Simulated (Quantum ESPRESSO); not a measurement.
Relaxation of cell and atoms, with input and output: ZrTi2 (part 1 of 2)

- system: ZrTi2 (P1, 3 atoms in the cell)
- method: Kohn-Sham DFT of a periodic cell, revPBE with D3, GBRV 1.5 PBEsol, no spin polarisation (Quantum ESPRESSO 7.5)

The structure derives from a Materials Project entry.

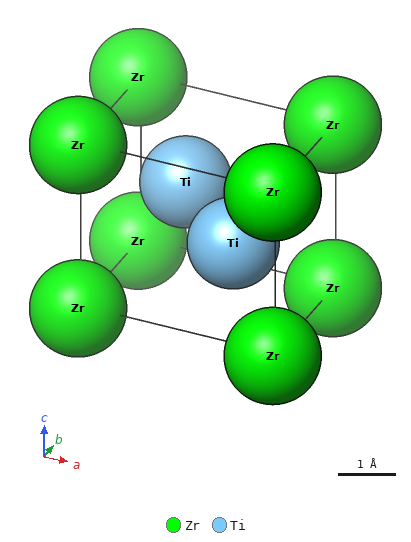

**Figure 1.** The structure (spheres-only view of the cell of the calculation, seen slightly off an axis). An atom can appear more than once, as a periodic image.

## Input file
```
&CONTROL
  calculation = 'vc-relax'
  prefix = 'pwscf'
  outdir = './tmp'
  pseudo_dir = './pseudo'
  tprnfor = .true.
  tstress = .true.
  disk_io = 'low'
  nstep = 40
  forc_conv_thr = 0.0004
  etot_conv_thr = 1d-05
/
&SYSTEM
  ibrav = 0
  nat = 3
  ntyp = 2
  ecutwfc = 45
  ecutrho = 360
  nbnd = 26
  input_dft = 'revpbe'
  occupations = 'smearing'
  smearing = 'fd'
  degauss = 0.01469973
  vdw_corr = 'grimme-d3'
  dftd3_version = 3
/
&ELECTRONS
  conv_thr = 6d-10
  electron_maxstep = 120
  mixing_beta = 0.5
/
&IONS
  ion_dynamics = 'bfgs'
/
&CELL
  cell_dynamics = 'bfgs'
  press = 0
  press_conv_thr = 0.3
/
ATOMIC_SPECIES
Zr    91.2240 zr_pbesol_v1.uspp.F.UPF
Ti    47.8670 ti_pbesol_v1.4.uspp.F.UPF
CELL_PARAMETERS angstrom
   4.7244142800    0.0000000000    0.0000000000
  -2.3622071400    4.0914627900    0.0000000000
   0.0000000000    0.0000000000    3.0034453200
ATOMIC_POSITIONS crystal
Zr     0.0002716700    0.9548257100    0.0019292300
Ti     0.6715095700    0.3607841100    0.4296765400
Ti     0.3282187600    0.6843901700    0.5683942300
K_POINTS automatic
3 3 4 0 0 0
```

Machine: 1 thread of Intel Xeon (Sapphire Rapids), 16 GiB of memory available, shared host.

Launch command:
```bash
OMP_NUM_THREADS=1 pw.x -in pw.in > pw.out
```

## What the program printed
```
This program is part of the open-source Quantum ESPRESSO suite
     for quantum simulation of materials; please cite
         "P. Giannozzi et al., J. Phys.:Condens. Matter 21 395502 (2009);
         "P. Giannozzi et al., J. Phys.:Condens. Matter 29 465901 (2017);
         "P. Giannozzi et al., J. Chem. Phys. 152 154105 (2020);
          URL
     in publications or presentations arising from this work. More details at

     IMPORTANT: XC functional enforced from input :
     Exchange-correlation= REVPBE
                           (   1   4   4   4   0   0   0)
     Any further DFT definition will be discarded
     Please, verify this is what you really want

     G-vector sticks info
     --------------------
     sticks:   dense  smooth     PW     G-vecs:    dense   smooth      PW
     Sum        1969     979    301                45083    15871    2749

     Using Slab Decomposition

     bravais-lattice index     =            0
     lattice parameter (alat)  =       8.9278  a.u.
     unit-cell volume          =     391.7806 (a.u.)^3
     number of atoms/cell      =            3
     number of atomic types    =            2
     number of electrons       =        36.00
     number of Kohn-Sham states=           26
     kinetic-energy cutoff     =      45.0000  Ry
     charge density cutoff     =     360.0000  Ry
     scf convergence threshold =      6.0E-10
     mixing beta               =       0.5000
     number of iterations used =            8  plain     mixing
     energy convergence thresh.=      1.0E-05
     force convergence thresh. =      4.0E-04
     press convergence thresh. =      3.0E-01
     Exchange-correlation= REVPBE
                           (   1   4   4   4   0   0   0)
     nstep                     =           40

     celldm(1)=   8.927849  celldm(2)=   0.000000  celldm(3)=   0.000000
     celldm(4)=   0.000000  celldm(5)=   0.000000  celldm(6)=   0.000000

     crystal axes: (cart. coord. in units of alat)
               a(1) = (   1.000000   0.000000   0.000000 )
               a(2) = (  -0.500000   0.866025   0.000000 )
               a(3) = (   0.000000   0.000000   0.635729 )

     reciprocal axes: (cart. coord. in units 2 pi/alat)
               b(1) = (  1.000000  0.577350 -0.000000 )
               b(2) = (  0.000000  1.154701  0.000000 )
               b(3) = (  0.000000 -0.000000  1.572998 )

     PseudoPot. # 1 for Zr read from file:
     zr_pbesol_v1.uspp.F.UPF
     Pseudo is Ultrasoft + core correction, Zval = 12.0
     Generated by new atomic code, or converted to UPF format
     Using radial grid of  887 points,  6 beta functions with:
                l(1) =   0
                l(2) =   0
                l(3) =   1
                l(4) =   1
                l(5) =   2
                l(6) =   2
     Q(r) pseudized with  6 coefficients,  rinner =    1.200   1.200   1.200
                                                       1.200   1.200

     PseudoPot. # 2 for Ti read from file:
     ti_pbesol_v1.4.uspp.F.UPF
     Pseudo is Ultrasoft + core correction, Zval = 12.0
     Generated by new atomic code, or converted to UPF format
     Using radial grid of  851 points,  6 beta functions with:
                l(1) =   0
                l(2) =   0
                l(3) =   1
                l(4) =   1
                l(5) =   2
                l(6) =   2
     Q(r) pseudized with  6 coefficients,  rinner =    1.000   1.000   1.000
                                                       1.000   1.000

     atomic species   valence    mass     pseudopotential
     Zr               12.00    91.22400     Zr( 1.00)
     Ti               12.00    47.86700     Ti( 1.00)

     No symmetry found

   Cartesian axes

     site n.     atom                  positions (alat units)
         1        Zr     tau(   1) = (  -0.4771412   0.8269033   0.0012265  )
         2        Ti     tau(   2) = (   0.4911175   0.3124482   0.2731577  )
         3        Ti     tau(   3) = (  -0.0139763   0.5926993   0.3613445  )

     --------------------------------------------
     DFT-D3 Dispersion Correction (3-body terms):
     --------------------------------------------
       Reference C6 values for interpolation:

         atom   Coordination number   C6
         Ti         0.000          2723.84
         Ti         1.830           604.00
         Ti         3.868           643.18
         Zr         0.000          3645.44
         Zr         1.935          1137.36
         Zr         3.911           917.38

       Values used:

         atom   Coordination number  R0_AB[au]  C6      C8
         Zr        12.002            3.836    917.38 152111.45
         Ti         9.731            3.557    643.18  76289.64
         Ti         9.775            3.557    643.18  76289.64

         Molecular C6 ( Ry / a.u.^6 ) =      6558.89

     number of k points=    19  Fermi-Dirac smearing, width (Ry)=  0.0147
                       cart. coord. in units 2pi/alat
        k(    1) = (   0.0000000   0.0000000   0.0000000), wk =   0.0555556
        k(    2) = (   0.0000000   0.0000000   0.3932496), wk =   0.1111111
        k(    3) = (   0.0000000   0.0000000  -0.7864991), wk =   0.0555556
        k(    4) = (   0.0000000   0.3849002   0.0000000), wk =   0.1111111
        k(    5) = (   0.0000000   0.3849002   0.3932496), wk =   0.1111111
        k(    6) = (   0.0000000   0.3849002  -0.7864991), wk =   0.1111111
        k(    7) = (   0.3333333   0.5773503   0.0000000), wk =   0.1111111
        k(    8) = (   0.3333333   0.5773503   0.3932496), wk =   0.1111111
        k(    9) = (   0.3333333   0.5773503  -0.7864991), wk =   0.1111111
        k(   10) = (  -0.3333333   0.1924501   0.0000000), wk =   0.1111111
        k(   11) = (   0.3333333   0.1924501   0.0000000), wk =   0.1111111
        k(   12) = (   0.0000000  -0.3849002   0.3932496), wk =   0.1111111
        k(   13) = (  -0.3333333   0.1924501   0.3932496), wk =   0.1111111
        k(   14) = (   0.3333333   0.1924501   0.3932496), wk =   0.1111111
        k(   15) = (  -0.3333333  -0.1924501   0.3932496), wk =   0.1111111
        k(   16) = (   0.3333333  -0.1924501   0.3932496), wk =   0.1111111
        k(   17) = (  -0.3333333   0.1924501  -0.7864991), wk =   0.1111111
        k(   18) = (   0.3333333   0.1924501  -0.7864991), wk =   0.1111111
        k(   19) = (  -0.3333333  -0.5773503   0.3932496), wk =   0.1111111

     Dense  grid:    45083 G-vectors     FFT dimensions: (  54,  54,  36)

     Smooth grid:    15871 G-vectors     FFT dimensions: (  40,  40,  25)

     Check: negative core charge=   -0.000012

     Initial potential from superposition of free atoms

     starting charge      33.9979, renormalised to      36.0000

     negative rho (up, down):  6.645E-02 0.000E+00
     Starting wfcs are   33 randomized atomic wfcs

     Self-consistent Calculation

     iteration #  1     ecut=    45.00 Ry     beta= 0.50
     Davidson diagonalization with overlap
     ethr =  1.00E-02,  avg # of iterations =  2.2

     negative rho (up, down):  6.332E-02 0.000E+00

     total energy              =    -337.91907706 Ry
     estimated scf accuracy    <       0.86626605 Ry

     iteration #  2     ecut=    45.00 Ry     beta= 0.50
     Davidson diagonalization with overlap
     ethr =  2.41E-03,  avg # of iterations =  3.4

     negative rho (up, down):  6.310E-02 0.000E+00

     total energy              =    -337.75777844 Ry
     estimated scf accuracy    <       2.58627013 Ry

     iteration #  3     ecut=    45.00 Ry     beta= 0.50
     Davidson diagonalization with overlap
     ethr =  2.41E-03,  avg # of iterations =  3.7

     negative rho (up, down):  6.272E-02 0.000E+00

     total energy              =    -338.15230260 Ry
     estimated scf accuracy    <       0.29119356 Ry

     iteration #  4     ecut=    45.00 Ry     beta= 0.50
     Davidson diagonalization with overlap
     ethr =  8.09E-04,  avg # of iterations =  1.6

     negative rho (up, down):  6.280E-02 0.000E+00

     total energy              =    -338.17820783 Ry
     estimated scf accuracy    <       0.00769574 Ry

     iteration #  5     ecut=    45.00 Ry     beta= 0.50
     Davidson diagonalization with overlap
     ethr =  2.14E-05,  avg # of iterations =  6.3

     negative rho (up, down):  6.294E-02 0.000E+00

     total energy              =    -338.17990009 Ry
     estimated scf accuracy    <       0.01586696 Ry

     iteration #  6     ecut=    45.00 Ry     beta= 0.50
     Davidson diagonalization with overlap
     ethr =  2.14E-05,  avg # of iterations =  2.2

     negative rho (up, down):  6.294E-02 0.000E+00

     total energy              =    -338.18036128 Ry
     estimated scf accuracy    <       0.00496315 Ry

     iteration #  7     ecut=    45.00 Ry     beta= 0.50
     Davidson diagonalization with overlap
     ethr =  1.38E-05,  avg # of iterations =  2.0

     negative rho (up, down):  6.291E-02 0.000E+00

     total energy              =    -338.18105113 Ry
     estimated scf accuracy    <       0.00018747 Ry

     iteration #  8     ecut=    45.00 Ry     beta= 0.50
     Davidson diagonalization with overlap
     ethr =  5.21E-07,  avg # of iterations =  4.5

     negative rho (up, down):  6.290E-02 0.000E+00

     total energy              =    -338.18106832 Ry
     estimated scf accuracy    <       0.00003952 Ry

     iteration #  9     ecut=    45.00 Ry     beta= 0.50
     Davidson diagonalization with overlap
     ethr =  1.10E-07,  avg # of iterations =  2.1

     negative rho (up, down):  6.290E-02 0.000E+00

     total energy              =    -338.18107204 Ry
     estimated scf accuracy    <       0.00000176 Ry

     iteration # 10     ecut=    45.00 Ry     beta= 0.50
     Davidson diagonalization with overlap
     ethr =  4.88E-09,  avg # of iterations =  4.7

     negative rho (up, down):  6.289E-02 0.000E+00

     total energy              =    -338.18107253 Ry
     estimated scf accuracy    <       0.00000011 Ry

[... 212 further cycles ...]
     iteration #  7     ecut=    45.00 Ry     beta= 0.50
     Davidson diagonalization with overlap
     ethr =  9.73E-06,  avg # of iterations =  3.5

     negative rho (up, down):  6.467E-02 0.000E+00

     total energy              =    -338.20732518 Ry
     estimated scf accuracy    <       0.00174991 Ry

     iteration #  8     ecut=    45.00 Ry     beta= 0.50
     Davidson diagonalization with overlap
     ethr =  4.86E-06,  avg # of iterations =  1.9

     negative rho (up, down):  6.467E-02 0.000E+00

     total energy              =    -338.20752721 Ry
     estimated scf accuracy    <       0.00001658 Ry

     iteration #  9     ecut=    45.00 Ry     beta= 0.50
     Davidson diagonalization with overlap
     ethr =  4.60E-08,  avg # of iterations =  5.4

     negative rho (up, down):  6.467E-02 0.000E+00

     total energy              =    -338.20753484 Ry
     estimated scf accuracy    <       0.00000673 Ry

     iteration # 10     ecut=    45.00 Ry     beta= 0.50
     Davidson diagonalization with overlap
     ethr =  1.87E-08,  avg # of iterations =  1.2

     negative rho (up, down):  6.467E-02 0.000E+00

     total energy              =    -338.20753495 Ry
     estimated scf accuracy    <       0.00000122 Ry

     iteration # 11     ecut=    45.00 Ry     beta= 0.50
     Davidson diagonalization with overlap
     ethr =  3.39E-09,  avg # of iterations =  3.8

     negative rho (up, down):  6.467E-02 0.000E+00

     total energy              =    -338.20753512 Ry
     estimated scf accuracy    <       0.00000002 Ry

     iteration # 12     ecut=    45.00 Ry     beta= 0.50
     Davidson diagonalization with overlap
     ethr =  4.53E-11,  avg # of iterations =  5.5

     negative rho (up, down):  6.467E-02 0.000E+00

     total energy              =    -338.20753512 Ry
     estimated scf accuracy    <          6.9E-09 Ry

     iteration # 13     ecut=    45.00 Ry     beta= 0.50
     Davidson diagonalization with overlap
     ethr =  1.93E-11,  avg # of iterations =  2.7

     negative rho (up, down):  6.467E-02 0.000E+00

     total energy              =    -338.20753512 Ry
     estimated scf accuracy    <          9.4E-11 Ry
```

Timing: the revPBE+D3 cell relaxation behind this (3 atoms in its input) needed 7.8 min of wall time on one thread of Intel Xeon Platinum 8488C (Sapphire Rapids). The machine was shared with other jobs, which can slow a run.
